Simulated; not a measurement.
# C_O (−2) in a 72-atom cell of SiO2 (P3_121), part 2 of 2

One charge state (−2) of a substitutional impurity in SiO2 (P3_121), run in a cell of 72 host atoms with 1 O taken out and 1 C put in.

Plane-wave PAW DFT, r2SCAN; relaxation and single points of a defect supercell at fixed charge in a uniform background.

So far: The structure; Geometry, r2SCAN.

**3. Single point**

Level of this step: plane-wave PAW DFT, r2SCAN; single point of a charged defect supercell on the structure relaxed with r2SCAN; PAW set soft_1.

The relaxed structure is kept and the sampling changed to a 2×2×2 shifted mesh. This run also reports how far each state near the gap is spread.

The sampling is now a 2×2×2 shifted mesh.

qm2.point/input.yaml reads:

```yaml
crystal:
  checkpoint: "../qm2.relax.run"
  host: checkpoint
total_charge: -2
basis:
  ecutwfc: 500
  xc_grid: 2
hamiltonian:
  xc: r2scan
  pseudopotentials: { kind: paw, paw: { folder: soft_1 } }
kpoints:
  mp_grid: { grid: [2, 2, 2], shift: [0.5, 0.5, 0.5] }
scf:
  occupations: { method: fermi_dirac, width: 0.01 }
  max_iter: 100
output:
  forces: true
  eigenvalues: true
  charged_corrections:
    epsilon: [2.49, 2.49, 2.52]
    static_epsilon: [4.64, 4.64, 4.86]
    defect_position: [0.293394, 0.427913, 0.558959]
  eigenstates: { localisation: true }
  populations: true
  band_densities: [{ bands: [v1, v1] }, { bands: [c1, c1] }]
  write_density: true
  write_potential: true
  volumetric_format: npy
checkpoint:
  read: "../qm2.relax.run"
  write: "../qm2.point.run"
  compress: false
  write_wavefunctions: false
  write_every: 100000
```

On the command line:

```
dft run input.yaml --threads 4 --pin off --max-ram 15073MiB --backend cpu --events-out ev --progress --plain --runs-dir out
```

Numbers of over 12 decimals in the logs are rounded to 6 here.

The log of the run:

```text
[...]
crystal.checkpoint: the structure is that of <dir>, a `relax` run, at its step 11: its result, under r2scan at a charge of -2 e; 72 atoms read, 0 with a starting moment; crystal.structure_sha256 for this input is
[...]
Crystal: 72 atoms, lattice volume = 908.797 Å³
Basis set: ecut = 500 eV, 23025 PW (Γ), exchange–correlation on 144×144×160 points (8 copies of the dense FFT grid, shifted against one another)
Bands: 264, of which v1, the nominal top of the filled ones, is band 192 counted from 1 (191 counted from 0)
Symmetry: 1 space group operations
[...]
k-points: 4 of 8 (time reversal used)
[...]
SCF iter   4: F=-42387.233207 eV  HF=-42387.233207 eV  |F-HF|=1.00e-8  |Δ(HF+E_count)|=   1.45e-7  Δρ=2.50e-6  dr2=6.39e-8  dr2_τ=3.54e-9  ethr=2.60e-11  ⟨swp⟩=13.0  Hψ=8560  notcnv=0
SCF 1 converged in 4 iterations: F = -42387.233207 eV  dr2 = 6.39e-8
[...]
SCF converged after 4 iterations
Free energy (F): -42387.233207 eV
[...]
Internal energy: -42387.233207 eV  (E = F + TS)
E sigma→0 (E₀):  -42387.233207 eV
Fermi energy:    7.745609 eV
[...]
--- Forces (eV/Å), atoms counted from 1 ---
  atom   1  Si    -0.00088726     0.00003934    -0.00040197
  atom   2  Si     0.00777429    -0.00048780     0.00007304
  [... 1 atom left out ...]
  atom   4  O     -0.01097547     0.00359616    -0.00173737
  [... 4 atoms left out ...]
  atom   9  O     -0.00070444     0.00129518    -0.00449563
  atom  10  Si    -0.00544668     0.00510272     0.00430718
  [... 3 atoms left out ...]
  atom  14  C      0.00343174    -0.01074738     0.00418431
  atom  15  O     -0.00242475     0.00576864    -0.00106012
  atom  16  O     -0.01008576     0.00828634    -0.00657296
  [... 13 atoms left out ...]
  atom  30  Si     0.00727834    -0.00559487    -0.00886075
  [... 3 atoms left out ...]
  atom  34  O     -0.00840665     0.00771195    -0.01176709
  atom  35  O      0.01112884     0.00422527     0.01200045
  [... 9 atoms left out ...]
  atom  45  O      0.00285767    -0.00272899    -0.00199002
  [... 27 atoms left out ...]
  max |Σ_I F_I| component: 1.17e-3 eV/Å
[...]
F Makov-Payne    = n/a  (the rows are of the electrons' constant alone; dft place-levels tells what screens the charge)
[...]
--- Band table (eV) ---
[...]
[... further k-points left out ...]
--- Löwdin populations: 72 sites ---
  site symbol       q [e]
     0     Si      2.2099
     1     Si      2.2235
  [... 1 atom left out ...]
     3      O      6.8101
  [... 4 atoms left out ...]
     8      O      6.8078
     9     Si      2.5452
  [... 3 atoms left out ...]
    13      C      5.2467
    14      O      6.8017
    15      O      6.8063
  [... 13 atoms left out ...]
    29     Si      2.5559
  [... 3 atoms left out ...]
    33      O      6.8069
    34      O      6.8109
  [... 9 atoms left out ...]
    44      O      6.7904
  [... 27 atoms left out ...]
  spilling = 0.013746 (of n_electrons = 384.000000)
--- Band densities, each state counted as filled ---
  window                                       electrons  max residual (eV)  cut levels
  bands: [v1, v1]                               2.000000             2.9e-9           0
  bands: [c1, c1]                               2.000000             9.2e-5           0
```

The job ended after 1.8 min (4 threads of Arm Neoverse V1, shared host; peak memory 5.4 GiB).

Reading the cycles: dr2 is the Hartree energy of the density residual (eV), the measure of convergence; HF is the Harris–Foulkes estimate of the energy, which meets the free energy F at convergence.

Under r2SCAN at a 2×2×2 shifted mesh the largest force component on this structure is 0.02 eV/Å.

States next to the filling edge at the first k-point, on the run's own zero (eigenstates.tsv). The participation number counts the atoms that a state is spread over, of 72; bands count from 0.

```csv
spin,band,energy (eV),occupation,participation,largest share on,share
both,186,2.054,2.00,12.5,O9,0.18
both,187,2.222,2.00,8.3,O34,0.29
both,188,2.283,2.00,5.5,O4,0.31
both,189,3.678,2.00,4.4,C14,0.43
both,190,5.751,2.00,2.6,C14,0.61
both,191,6.503,2.00,2.4,C14,0.63
both,192,9.403,0.00,61.6,O41,0.03
both,193,10.039,0.00,46.6,O18,0.04
both,194,10.218,0.00,47.5,O5,0.04
both,195,10.369,0.00,54.0,O50,0.03
both,196,10.838,0.00,55.4,O33,0.03
```

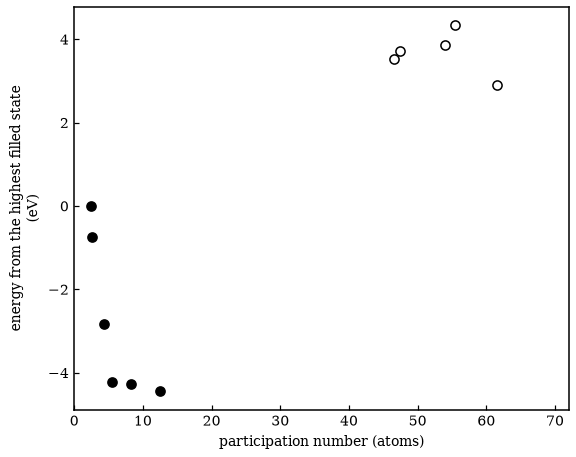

States next to the filling edge at the first k-point: energy against spread. Filled marks are occupied, open marks empty.

Under r2SCAN at the first k-point of a 2×2×2 shifted mesh, the highest filled state is spread over 2 of 72 atoms, and the lowest empty one, 2.90 eV above it, is spread over 62 of 72 atoms.

Valence electrons by atom (Löwdin), nearest atoms first, with the excess over far atoms of the same element, which can also hold differences between inequivalent host sites (the log counts sites from 0):

```csv
atom,distance from the centre (Å),electrons,excess
C14,0.59,5.247,-
Si10,1.42,2.545,0.333
Si30,1.57,2.556,0.343
O16,2.46,6.806,0.006
O15,2.66,6.802,0.001
O9,2.73,6.808,0.007
O35,2.74,6.811,0.010
O4,2.76,6.810,0.009
```

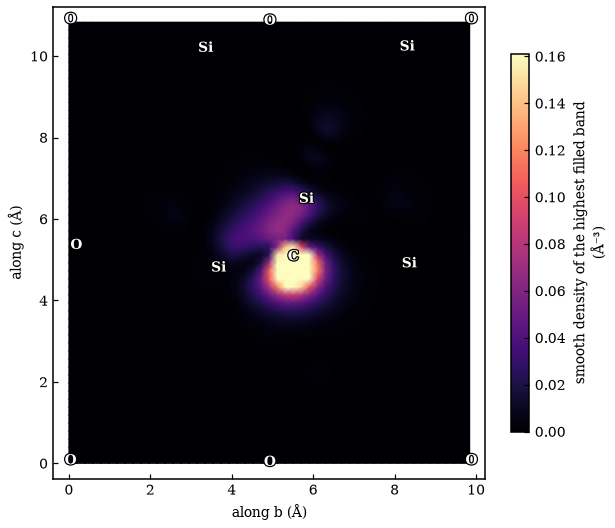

Smooth density of the highest filled band in the bc plane at fractional x = 0.293, through the centre, with atoms of Si and O and C within 0.45 Å of it.

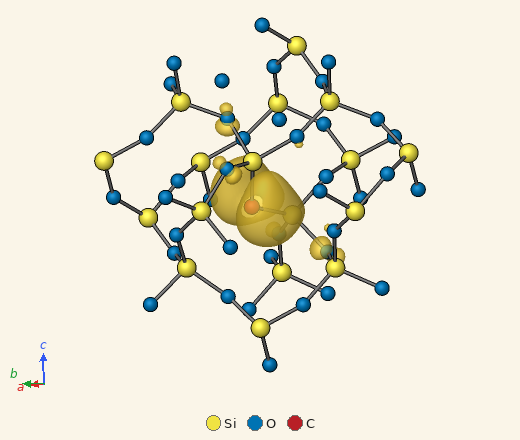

Surface of smooth density of the highest filled band = 0.04 Å⁻³, which holds about 70 % of the integral of its size. Atoms within 5.5 Å of the centre are drawn. Bonds to atoms that aren't drawn are left out.

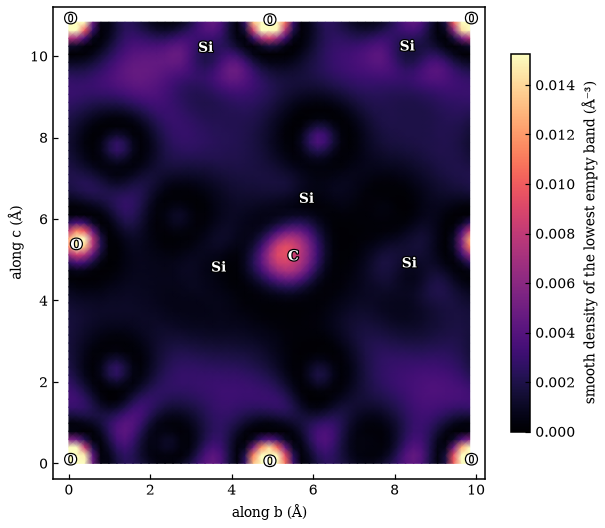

Smooth density of the lowest empty band in the bc plane at fractional x = 0.293, through the centre, with atoms of Si and O and C within 0.45 Å of it.

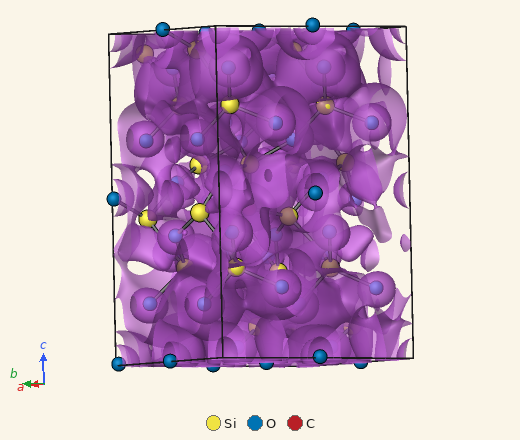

Surface of smooth density of the lowest empty band = 0.0021 Å⁻³, which holds about 70 % of the integral of its size. Bonds to atoms that aren't drawn are left out.

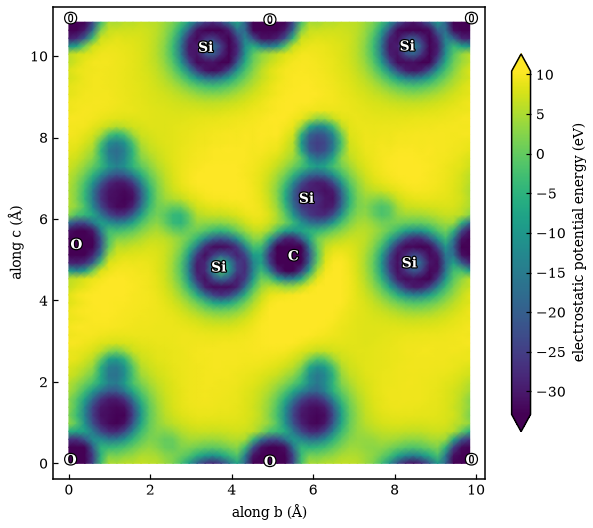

Electrostatic potential energy in the bc plane at fractional x = 0.293, through the centre, with atoms of Si and O and C within 0.45 Å of it. With pseudopotentials it is smooth inside the atoms' cores, unlike the true potential.

From the caveats of place-levels on the r2SCAN run of this state at a 2×2×2 shifted mesh, each cut to its opening words:

- charge −2: it parts from the run that its charge is read beside by 2 carriers, of which the mean alone is read, by its potential at epsilon [2.49, 2.49, 2.52], taken for [...]
- charge −2: its displacements don't fall off away from the defect: farther atoms stand 0.065 Å off the host's places

**4. Results**

```yaml
charge: −2
total_moment: none, the run has no spin polarisation
energy_gained_in_the_first_finished_relaxation_of_this_state_as_set_up: 6.31 eV, from the randomly displaced start
largest_displacement_from_the_ideal_sites: 0.59 Å
neighbours_of_c14: Si 1.70, Si 1.70, O 2.77, O 2.85, Si 2.86, O 2.87 Å
correction_by_place_levels_image_charge_and_alignment_r2scan: 1.54 eV
move_of_c14_off_its_site: 0.59 Å
highest_filled_state_at_the_first_k_point: spread over 2 of 72 atoms
lowest_empty_state_at_the_first_k_point: 2.90 eV above it, spread over 62 of 72 atoms
```

What this shows: At charge −2 the cell relaxes by 6.31 eV from its start (a figure that depends in part on that start) in its first finished relaxation; after the last one (r2SCAN) atoms stand up to 0.59 Å from the ideal sites; at the first k-point the highest filled state is spread over 2 of 72 atoms and the lowest empty one lies 2.90 eV above it. place-levels (r2SCAN) holds charge −2 at 0 μB, and puts (−1/−2) at 5.96 eV above the valence top, with a gap of 6.60 eV. The energy fell by 6.307 eV from the randomly displaced start; against the sites as typed, C14 ends farthest off, by 0.59 Å, once the mean shift is taken out. Against a neutral run at the same places, place-levels reads the difference in charge as narrow (1.22 Å where it is widest against the cell, wide from 1.48 Å); the carrier so read can be that of either run. What this leaves open: r2SCAN makes the gap too small and tends to spread out bound carriers.

[Logs are printed without paths, hosts, clocks, repeated set-up lines and the standing remarks that a program may print on its own settings, such as how far it seeks lower states.]

[Hosts, paths, dates, database ids (printed as entryN), source tags and the programs' standing remarks are cut or masked in the printed files.]

[A defect's name tells the site on which it was built; relaxed atoms can leave that site.]

[For some hosts the program warned that the k-mesh of the response run may be too coarse for force constants and the static dielectric constant; such warnings are not shown here.]
